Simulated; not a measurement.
# AlSi (quartet): one geometry, many settings at distance Si1–Al2 = 2.135 Å

Aim: run AlSi (quartet) at one geometry under a spread of methods and options, and see what each costs and gives.

The runs use an electronic-structure code, Gaussian basis; the settings change from run to run.

23 further runs of the same task are left out: 19 that didn't finish, 4 set aside as unsound or not needed.

**1. What is computed**

The geometry derives from a PBE0/def2-TZVP stationary point (not a proven minimum). One bond is set to the value named and the two fragments are kept rigid.

2 atoms, charge 0, spin multiplicity 4.

Atoms are counted from 1 here; the program's logs count them from 0.

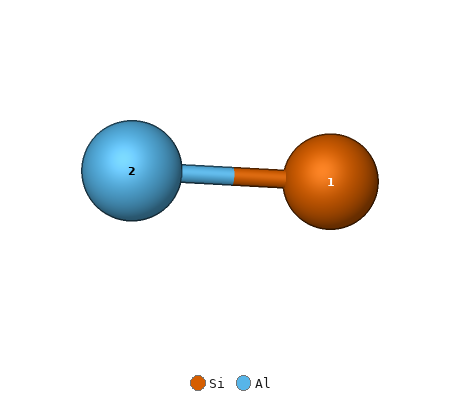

The geometry (silicon orange, aluminium blue); atoms are numbered from 1 in the order of the file.

Coordinates:

```xyz
2
charge 0, multiplicity 4
Si    0.00000    0.00000    0.00000
Al    0.00000    0.00000    2.13500
```

**2. CCSD(T) on UHF/cc-pVDZ**

Input file in.yaml:

```yaml
crystal:
  periodic: [false, false, false]
  atoms:
    - {symbol: Si, position_ang: [0.000000, 0.000000, 0.000000]}
    - {symbol: Al, position_ang: [0.000000, 0.000000, 2.135000]}
basis:
  gaussian: {orbitals: cc-pVDZ}
magnetization: {spin_polarized: true, initial_magnetization: 3}
correlation: {method: ccsd_t, electrons: outside_noble_gas}
scf: {lower_state_search: off}
```

Launch:

```bash
> dft run in.yaml --threads 1 --pin off --events-out ev --progress --plain --max-ram 2393MiB
```

Output:

```text
Functional definition: HF
  name "HF"
  cite "Fock, Z. Phys. 61, 126 (1930) doi:10.1007/BF01340294"
  parent pbe
  exchange = exact_x
  correlation = 0
these checks for a lower state are left out or cut short: stability, starts, cluster_reference, orbital_swaps, neighbouring_geometries, increment
367 factors; integrals over basis functions are off by at most 9.5e-4 eV
mean field evaluation 1: about -14442.2151 eV, gradient 4.5e0 eV
mean field evaluation 2: about -14442.3524 eV, gradient 4.7e0 eV
mean field evaluation 4: about -14442.6935 eV, gradient 7.3e-1 eV
mean field evaluation 8: about -14442.7120 eV, gradient 1.6e-2 eV
mean field -14442.71196040 eV, -530.7598749228 hartree, gradient 2.4e-6 eV, S^2 3.764142; 0 other end points of the search recorded, 0 dependent functions left out
10 core orbitals not correlated: weight in the atoms' cores, before any rotation towards them, 1.000 or more for the frozen orbitals, at most 0.000 for the correlated occupied ones
reference -14442.71196040 eV, -530.7598749228 hartree; 5, 2 occupied and 21, 24 virtual orbitals, 367 factors
second order -2.76593337 eV of doubles, -0.00000000 eV of singles
cycle   1  -3.28796763 eV  change   -5.2e-1 eV  update   7.8e-2
cycle   2  -3.50717713 eV  change   -2.2e-1 eV  update   3.4e-2
cycle   3  -3.52857006 eV  change   -2.1e-2 eV  update   1.2e-2
cycle   4  -3.52941676 eV  change   -8.5e-4 eV  update   4.1e-3
cycle   5  -3.52960941 eV  change   -1.9e-4 eV  update   1.6e-3
cycle   6  -3.52932032 eV  change    2.9e-4 eV  update   4.4e-4
cycle   7  -3.52947490 eV  change   -1.5e-4 eV  update   1.5e-4
cycle   8  -3.52945549 eV  change    1.9e-5 eV  update   6.9e-5
cycle   9  -3.52941980 eV  change    3.6e-5 eV  update   3.8e-5
cycle  10  -3.52943058 eV  change   -1.1e-5 eV  update   1.6e-5
cycle  11  -3.52943082 eV  change   -2.4e-7 eV  update   5.4e-6
perturbative correction -0.16120642 eV, -0.0059242266 hartree
Total energy: -14446.40259763 eV, -530.8955033396 hartree
Checks for a lower state left out: stability, starts, cluster_reference, orbital_swaps, neighbouring_geometries, increment
```

Wall time 0.45 s (1 thread of Arm Neoverse V1, shared host).

From the report: ⟨S²⟩ of the determinant 3.764 (pure quartet: 3.75); correlation -3.6906 eV; T1 0.024; largest double amplitude 0.09.

**3. MRCISD+Q(relaxed)(7,6)/cc-pVDZ**

Input file in.yaml:

```yaml
crystal:
  periodic: [false, false, false]
  atoms:
    - {symbol: Si, position_ang: [0.000000, 0.000000, 0.000000]}
    - {symbol: Al, position_ang: [0.000000, 0.000000, 2.135000]}
basis:
  gaussian: {orbitals: cc-pVDZ}
magnetization: {spin_polarized: false, initial_magnetization: 3}
correlation: {method: fic_mrcisd_q_relaxed, electrons: outside_noble_gas, active_space: {window: {electrons: 7, orbitals: 6}}}
```

Launched as before.

Output:

```text
Functional definition: HF
  name "HF"
  cite "Fock, Z. Phys. 61, 126 (1930) doi:10.1007/BF01340294"
  parent pbe
  exchange = exact_x
  correlation = 0
367 factors; integrals over basis functions are off by at most 9.5e-4 eV
mean field evaluation 1: about -14442.2413 eV, gradient 4.1e0 eV
mean field evaluation 2: about -14442.3645 eV, gradient 4.5e0 eV
mean field evaluation 4: about -14442.6226 eV, gradient 7.3e-1 eV
mean field evaluation 8: about -14442.6352 eV, gradient 2.2e-1 eV
mean field evaluation 16: about -14442.4096 eV, gradient 1.5e0 eV
mean field -14442.63669256 eV, -530.7571088807 hartree, gradient 8.4e-6 eV, S^2 3.750000; 2 other end points of the search recorded, 0 dependent functions left out
reference -14442.63669256 eV, -530.7571088807 hartree; 15, 12 occupied and 21, 24 virtual orbitals, 367 factors
state -14443.15088792 eV, -530.7760052119 hartree
contracted CI cycle   1: correlation -0.00000000 eV, -0.0000000000 hartree, residual 9.87e0 eV
contracted CI cycle   2: correlation -2.82688611 eV, -0.1038861485 hartree, residual 2.16e0 eV
contracted CI cycle   3: correlation -2.96892511 eV, -0.1091059852 hartree, residual 8.66e-1 eV
contracted CI cycle   4: correlation -2.99417419 eV, -0.1100338720 hartree, residual 3.06e-1 eV
contracted CI cycle   5: correlation -2.99798414 eV, -0.1101738852 hartree, residual 1.17e-1 eV
contracted CI cycle   6: correlation -2.99845284 eV, -0.1101911095 hartree, residual 4.44e-2 eV
contracted CI cycle   7: correlation -2.99851363 eV, -0.1101933433 hartree, residual 1.75e-2 eV
contracted CI cycle   8: correlation -2.99852460 eV, -0.1101937466 hartree, residual 7.45e-3 eV
contracted CI cycle   9: correlation -2.99852642 eV, -0.1101938135 hartree, residual 2.60e-3 eV
contracted CI cycle  10: correlation -2.99852665 eV, -0.1101938219 hartree, residual 1.01e-3 eV
state -14443.15088792 eV, -530.7760052119 hartree; corrected -14446.47966997 eV, -530.8983356957 hartree
Total energy: -14446.47966997 eV, -530.8983356957 hartree
```

It took 1.2 s on 1 thread of Arm Neoverse V1, shared host.

From the report: 28 determinants; active occupations 1.99, 1.94, 1.02, 1.00, 0.98, 0.07.

**4. NEVPT2(5,6)/6-31G***

Input file in.yaml:

```yaml
crystal:
  periodic: [false, false, false]
  atoms:
    - {symbol: Si, position_ang: [0.000000, 0.000000, 0.000000]}
    - {symbol: Al, position_ang: [0.000000, 0.000000, 2.135000]}
basis:
  gaussian: {orbitals: "6-31G*"}
magnetization: {spin_polarized: false, initial_magnetization: 3}
correlation: {method: sc_nevpt2, electrons: outside_noble_gas, active_space: {window: {electrons: 5, orbitals: 6}}}
accuracy: high
scf: {lower_state_search: light}
```

Launched as before.

Output:

```text
Functional definition: HF
  name "HF"
  cite "Fock, Z. Phys. 61, 126 (1930) doi:10.1007/BF01340294"
  parent pbe
  exchange = exact_x
  correlation = 0
635 factors; integrals over basis functions are off by at most 3.1e-9 eV
mean field evaluation 1: about -14441.2973 eV, gradient 4.3e0 eV
mean field evaluation 2: about -14441.4295 eV, gradient 4.7e0 eV
mean field evaluation 4: about -14441.6897 eV, gradient 8.7e-1 eV
mean field evaluation 8: about -14441.7041 eV, gradient 2.8e-1 eV
mean field evaluation 16: about -14441.7109 eV, gradient 4.3e-6 eV
mean field evaluation 32: about -14441.7065 eV, gradient 2.3e-1 eV
mean field -14441.71092803 eV, -530.7230876617 hartree, gradient 1.9e-8 eV, S^2 3.750000; 2 other end points of the search recorded, 0 dependent functions left out
reference -14441.71092803 eV, -530.7230876617 hartree; 15, 12 occupied and 23, 26 virtual orbitals, 635 factors
state -14442.54980285 eV, -530.7539157429 hartree
state -14442.54980285 eV, -530.7539157429 hartree; corrected -14444.69373942 eV, -530.8327039586 hartree
Total energy: -14444.69373942 eV, -530.8327039586 hartree
```

Run time: 1.2 s. Hardware: 1 thread of Arm Neoverse V1, shared host.

From the report: 24 determinants; active occupations 1.89, 1.02, 0.99, 0.99, 0.06, 0.06.

**5. CASSCF(3,4)/cc-pVDZ**

Input file in.yaml:

```yaml
crystal:
  periodic: [false, false, false]
  atoms:
    - {symbol: Si, position_ang: [0.000000, 0.000000, 0.000000]}
    - {symbol: Al, position_ang: [0.000000, 0.000000, 2.135000]}
basis:
  gaussian: {orbitals: cc-pVDZ, fitting: {mean_field: def2-universal-jkfit}}
magnetization: {spin_polarized: false, initial_magnetization: 3}
correlation: {active_space: {window: {electrons: 3, orbitals: 4}}}
output: {forces: true}
```

The command is unchanged.

Output:

```text
Functional definition: HF
  name "HF"
  cite "Fock, Z. Phys. 61, 126 (1930) doi:10.1007/BF01340294"
  parent pbe
  exchange = exact_x
  correlation = 0
256 factors; integrals over basis functions are off by at most 5.0e-2 eV
mean field evaluation 1: about -14442.3848 eV, gradient 4.4e0 eV
mean field evaluation 2: about -14442.6034 eV, gradient 1.7e0 eV
mean field evaluation 4: about -14442.6347 eV, gradient 2.2e-1 eV
mean field evaluation 8: about -14441.6727 eV, gradient 5.7e0 eV
mean field -14442.63612284 eV, -530.7570879438 hartree, gradient 8.9e-7 eV, S^2 3.750000; 2 other end points of the search recorded, 0 dependent functions left out
reference -14442.63612284 eV, -530.7570879438 hartree; 15, 12 occupied and 21, 24 virtual orbitals, 256 factors
state -14442.63612284 eV, -530.7570879438 hartree
the calculation of the forces begins
Total energy: -14442.63612284 eV, -530.7570879438 hartree
Atom 0 at     0.000000     0.000000     0.000000 Å, force     0.000000    -0.000000    -4.263446 eV/Å
Atom 1 at     0.000000     0.000000     2.135000 Å, force    -0.000000     0.000000     4.263446 eV/Å
Dipole moment:    -0.000000     0.000000     0.212822 e Å
```

It took 0.36 s on 1 thread of Arm Neoverse V1, shared host.

From the report: 4 determinants; active occupations 1.00, 1.00, 1.00, 0.00. With so small a space the active step adds no correlation: the energy is the mean field's.

**6. NEVPT4(SD)(5,6)/cc-pVDZ**

Input file in.yaml:

```yaml
crystal:
  periodic: [false, false, false]
  atoms:
    - {symbol: Si, position_ang: [0.000000, 0.000000, 0.000000]}
    - {symbol: Al, position_ang: [0.000000, 0.000000, 2.135000]}
basis:
  gaussian: {orbitals: cc-pVDZ}
magnetization: {spin_polarized: false, initial_magnetization: 3}
correlation: {method: fic_nevpt4_sd, electrons: outside_noble_gas, active_space: {window: {electrons: 5, orbitals: 6}}}
accuracy: high
```

The command is unchanged.

Output:

```text
Functional definition: HF
  name "HF"
  cite "Fock, Z. Phys. 61, 126 (1930) doi:10.1007/BF01340294"
  parent pbe
  exchange = exact_x
  correlation = 0
693 factors; integrals over basis functions are off by at most 2.7e-9 eV
mean field evaluation 1: about -14442.2296 eV, gradient 4.0e0 eV
mean field evaluation 2: about -14442.3623 eV, gradient 4.5e0 eV
mean field evaluation 4: about -14442.6227 eV, gradient 7.3e-1 eV
mean field evaluation 8: about -14442.6352 eV, gradient 2.3e-1 eV
mean field evaluation 16: about -14442.6367 eV, gradient 4.4e-7 eV
mean field evaluation 32: about -14442.6367 eV, gradient 2.0e-8 eV
mean field -14442.63672601 eV, -530.7571101100 hartree, gradient 2.0e-8 eV, S^2 3.750000; 2 other end points of the search recorded, 0 dependent functions left out
reference -14442.63672601 eV, -530.7571101100 hartree; 15, 12 occupied and 21, 24 virtual orbitals, 693 factors
state -14443.43747381 eV, -530.7865370491 hartree
state -14443.43747381 eV, -530.7865370491 hartree; corrected -14446.37112827 eV, -530.8943468617 hartree
Total energy: -14446.37112827 eV, -530.8943468617 hartree
```

Run time: 1.7 s. Hardware: 1 thread of Arm Neoverse V1, shared host.

From the report: 24 determinants; active occupations 1.90, 1.01, 0.99, 0.99, 0.05, 0.05.

**7. CASSCF(3,9)/def2-SVP**

Input file in.yaml:

```yaml
crystal:
  periodic: [false, false, false]
  atoms:
    - {symbol: Si, position_ang: [0.000000, 0.000000, 0.000000]}
    - {symbol: Al, position_ang: [0.000000, 0.000000, 2.135000]}
basis:
  gaussian: {orbitals: def2-SVP}
magnetization: {spin_polarized: false, initial_magnetization: 3}
correlation: {active_space: {window: {electrons: 3, orbitals: 9}}}
scf: {lower_state_search: off}
```

The command is unchanged.

Output:

```text
Functional definition: HF
  name "HF"
  cite "Fock, Z. Phys. 61, 126 (1930) doi:10.1007/BF01340294"
  parent pbe
  exchange = exact_x
  correlation = 0
these checks for a lower state are left out or cut short: stability, starts, cluster_reference, orbital_swaps, neighbouring_geometries, increment
324 factors; integrals over basis functions are off by at most 9.7e-4 eV
mean field evaluation 1: about -14437.5471 eV, gradient 4.4e0 eV
mean field evaluation 2: about -14437.5668 eV, gradient 4.4e0 eV
mean field evaluation 4: about -14437.7836 eV, gradient 7.0e-1 eV
mean field evaluation 8: about -14437.7941 eV, gradient 8.2e-2 eV
mean field -14437.79425097 eV, -530.5791524346 hartree, gradient 2.2e-6 eV, S^2 3.750000; 0 other end points of the search recorded, 0 dependent functions left out
reference -14437.79425097 eV, -530.5791524346 hartree; 15, 12 occupied and 21, 24 virtual orbitals, 324 factors
state -14438.14640912 eV, -530.5920940081 hartree
Total energy: -14438.14640912 eV, -530.5920940081 hartree
Checks for a lower state left out: stability, starts, cluster_reference, orbital_swaps, neighbouring_geometries, increment
```

Wall time 0.87 s (1 thread of Arm Neoverse V1, shared host).

From the report: 84 determinants; active occupations 0.99, 0.99, 0.99, 0.01, 0.01, 0.01, 0.00, 0.00, 0.00.

**8. CISDTQ/STO-3G**

Input file in.yaml:

```yaml
crystal:
  periodic: [false, false, false]
  atoms:
    - {symbol: Si, position_ang: [0.000000, 0.000000, 0.000000]}
    - {symbol: Al, position_ang: [0.000000, 0.000000, 2.135000]}
basis:
  gaussian: {orbitals: STO-3G}
magnetization: {spin_polarized: false, initial_magnetization: 3}
correlation: {active_space: {ras: {orbitals: [2, 3, 3], electrons: 7, max_holes: 4, max_particles: 4}, fixed_orbitals: true}}
```

Same command.

Output:

```text
Functional definition: HF
  name "HF"
  cite "Fock, Z. Phys. 61, 126 (1930) doi:10.1007/BF01340294"
  parent pbe
  exchange = exact_x
  correlation = 0
184 factors; integrals over basis functions are off by at most 5.6e-5 eV
mean field evaluation 1: about -14270.1489 eV, gradient 6.9e0 eV
mean field evaluation 2: about -14270.1532 eV, gradient 6.9e0 eV
mean field evaluation 4: about -14270.6761 eV, gradient 9.7e-1 eV
mean field evaluation 8: about -14270.7608 eV, gradient 3.0e-4 eV
mean field evaluation 16: about -14270.7490 eV, gradient 8.6e-1 eV
mean field -14270.76076933 eV, -524.4407852037 hartree, gradient 8.4e-7 eV, S^2 3.750000; 1 other end points of the search recorded, 0 dependent functions left out
reference -14270.76076933 eV, -524.4407852037 hartree; 15, 12 occupied and 3, 6 virtual orbitals, 184 factors
state -14272.40309573 eV, -524.5011395859 hartree
Total energy: -14272.40309573 eV, -524.5011395859 hartree
```

It took 0.18 s on 1 thread of Arm Neoverse V1, shared host.

From the report: 393 determinants.

**9. MRCISD+Q(7,8)/STO-3G**

Input file in.yaml:

```yaml
crystal:
  periodic: [false, false, false]
  atoms:
    - {symbol: Si, position_ang: [0.000000, 0.000000, 0.000000]}
    - {symbol: Al, position_ang: [0.000000, 0.000000, 2.135000]}
basis:
  gaussian: {orbitals: STO-3G}
magnetization: {spin_polarized: false, initial_magnetization: 3}
correlation: {method: fic_mrcisd_q, electrons: outside_noble_gas, active_space: {window: {electrons: 7, orbitals: 8}}}
scf: {lower_state_search: off}
```

The command is unchanged.

Output:

```text
Functional definition: HF
  name "HF"
  cite "Fock, Z. Phys. 61, 126 (1930) doi:10.1007/BF01340294"
  parent pbe
  exchange = exact_x
  correlation = 0
these checks for a lower state are left out or cut short: stability, starts, cluster_reference, orbital_swaps, neighbouring_geometries, increment
184 factors; integrals over basis functions are off by at most 5.6e-5 eV
mean field evaluation 1: about -14270.1489 eV, gradient 6.9e0 eV
mean field evaluation 2: about -14270.1532 eV, gradient 6.9e0 eV
mean field evaluation 4: about -14270.6761 eV, gradient 9.7e-1 eV
mean field evaluation 8: about -14270.7608 eV, gradient 3.0e-4 eV
mean field -14270.76076933 eV, -524.4407852037 hartree, gradient 8.4e-7 eV, S^2 3.750000; 0 other end points of the search recorded, 0 dependent functions left out
reference -14270.76076933 eV, -524.4407852037 hartree; 15, 12 occupied and 3, 6 virtual orbitals, 184 factors
state -14272.40577636 eV, -524.5012380972 hartree
contracted CI cycle   1: correlation 0.00000000 eV, 0.0000000000 hartree, residual 0.00e0 eV
state -14272.40577636 eV, -524.5012380972 hartree; corrected -14272.40577636 eV, -524.5012380972 hartree
Total energy: -14272.40577636 eV, -524.5012380972 hartree
Checks for a lower state left out: stability, starts, cluster_reference, orbital_swaps, neighbouring_geometries, increment
```

Wall time 1.6 s (1 thread of Arm Neoverse V1, shared host).

From the report: 400 determinants; active occupations 1.98, 1.91, 1.02, 0.98, 0.98, 0.05, 0.05, 0.02.

**10. HF/def2-SVPD**

Input file in.yaml:

```yaml
crystal:
  periodic: [false, false, false]
  atoms:
    - {symbol: Si, position_ang: [0.000000, 0.000000, 0.000000]}
    - {symbol: Al, position_ang: [0.000000, 0.000000, 2.135000]}
basis:
  gaussian: {orbitals: def2-SVPD, point_charges: [{charge: 0.50, position_ang: [4.566, 0.787, 0.647]}]}
magnetization: {spin_polarized: false, initial_magnetization: 3}
hamiltonian: {xc: hf}
scf: {lower_state_search: off}
output: {forces: true, orbitals: {seedname: orbitals}}
```

Launched as before.

Output:

```text
Functional definition: HF
  name "HF"
  cite "Fock, Z. Phys. 61, 126 (1930) doi:10.1007/BF01340294"
  parent pbe
  exchange = exact_x
  correlation = 0
these checks for a lower state are left out or cut short: stability, starts, cluster_reference, orbital_swaps, neighbouring_geometries, increment
442 factors; integrals over basis functions are off by at most 7.0e-4 eV
mean field evaluation 1: about -14437.6110 eV, gradient 4.5e0 eV
mean field evaluation 2: about -14437.6272 eV, gradient 4.6e0 eV
mean field evaluation 4: about -14437.9084 eV, gradient 7.9e-1 eV
mean field evaluation 8: about -14437.9154 eV, gradient 2.4e-1 eV
mean field -14437.91620237 eV, -530.5836340661 hartree, gradient 1.9e-6 eV, S^2 3.750000; 0 other end points of the search recorded, 0 dependent functions left out
the calculation of the forces begins
reference -14437.91620237 eV, -530.5836340661 hartree; 15, 12 occupied and 33, 36 virtual orbitals, 442 factors
Total energy: -14437.91620237 eV, -530.5836340661 hartree
Atom 0 at     0.000000     0.000000     0.000000 Å, force     0.064010     0.011033    -4.059237 eV/Å
Atom 1 at     0.000000     0.000000     2.135000 Å, force    -0.035141    -0.006057     4.079759 eV/Å
Dipole moment:    -0.197169    -0.033984     0.259125 e Å
Checks for a lower state left out: stability, starts, cluster_reference, orbital_swaps, neighbouring_geometries, increment
```

Wall time 0.3 s (1 thread of Arm Neoverse V1, shared host).

**11. The runs in one table**

Where basis and cores are those of an earlier FCI/cc-pVDZ run (-14446.4557 eV), and the state is the same kind, the miss against it is given.

| level | correlated | functions | energy (eV) | from FCI (meV) | time |
| --- | --- | --- | --- | --- | --- |
| CCSD(T) on UHF/cc-pVDZ | outside noble gas | 36 | -14446.4026 | 53.1 | 0.45 s |
| MRCISD+Q(relaxed)(7,6)/cc-pVDZ | outside noble gas | 36 | -14446.4797 | -24.0 | 1.2 s |
| NEVPT2(5,6)/6-31G* | outside noble gas | 38 | -14444.6937 |  | 1.2 s |
| CASSCF(3,4)/cc-pVDZ |  | 36 | -14442.6361 | 3819.6 | 0.36 s |
| NEVPT4(SD)(5,6)/cc-pVDZ | outside noble gas | 36 | -14446.3711 | 84.6 | 1.7 s |
| CASSCF(3,9)/def2-SVP |  | 36 | -14438.1464 |  | 0.87 s |
| CISDTQ/STO-3G | outside noble gas | 18 | -14272.4031 |  | 0.18 s |
| MRCISD+Q(7,8)/STO-3G | outside noble gas | 18 | -14272.4058 |  | 1.6 s |
| HF/def2-SVPD (beside a point charge) |  | 48 | -14437.9162 |  | 0.3 s |

**12. Summary of results**

| quantity | value |
| --- | --- |
| runs | 9 |
| quickest | CISDTQ/STO-3G, 0.18 s |
| slowest | NEVPT4(SD)(5,6)/cc-pVDZ, 1.7 s |

In words: Total energies in different bases, with other cores or another treatment of relativity can't be set against each other. NEVPT4(SD)(5,6)/cc-pVDZ took 10 times as long as CISDTQ/STO-3G; the jobs differ in more than the method. Among the correlated runs with a miss given, it spans -24 to +85 meV. Hartree-Fock, CASSCF and CASCI lack dynamic correlation by design.
